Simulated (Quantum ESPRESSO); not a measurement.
# Counting the atoms in a cell of Ba₂CuHgO₄

Ba₂CuHgO₄ (space group P4/mmm, No. 123); a = 3.829 Å and c = 9.429 Å. This is the relaxed structure, by PBEsol with D3(BJ) dispersion in Quantum ESPRESSO.

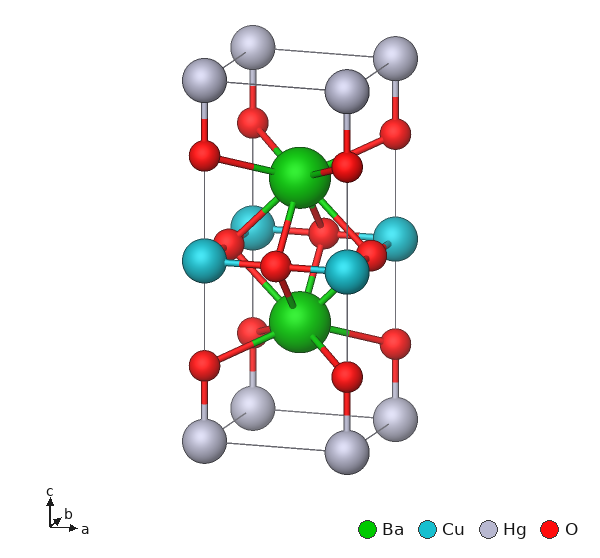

An atom on a face belongs half to this cell, one on an edge a quarter and one at a corner an eighth, since the neighbouring cells share it. That gives:

```
element        place  drawn  share of each  atoms
     Ba       inside      2              1      2
     Cu   on an edge      4            1/4      1
     Hg  at a corner      8            1/8      1
      O   on an edge      8            1/4      2
      O    on a face      4            1/2      2
```

So the cell holds 2 Ba, 1 Cu, 1 Hg and 4 O, which is one formula unit of Ba₂CuHgO₄.

Its volume is 138.25 Å³ and the atoms in it weigh 602.79 u, so the density is 602.79 × 1.6605 / 138.25 = 7.24 g/cm³.

Cost of the run (Quantum ESPRESSO's pw.x, cell relaxation, PBEsol+D3(BJ), Ba2CuHgO4, 8 atoms, k-mesh 6×6×4, cutoff 612.3 eV): 8.2 min of wall time on 8 MPI ranks of Arm Neoverse V1, shared host.

[This study's Quantum ESPRESSO runs used version 7.5.]
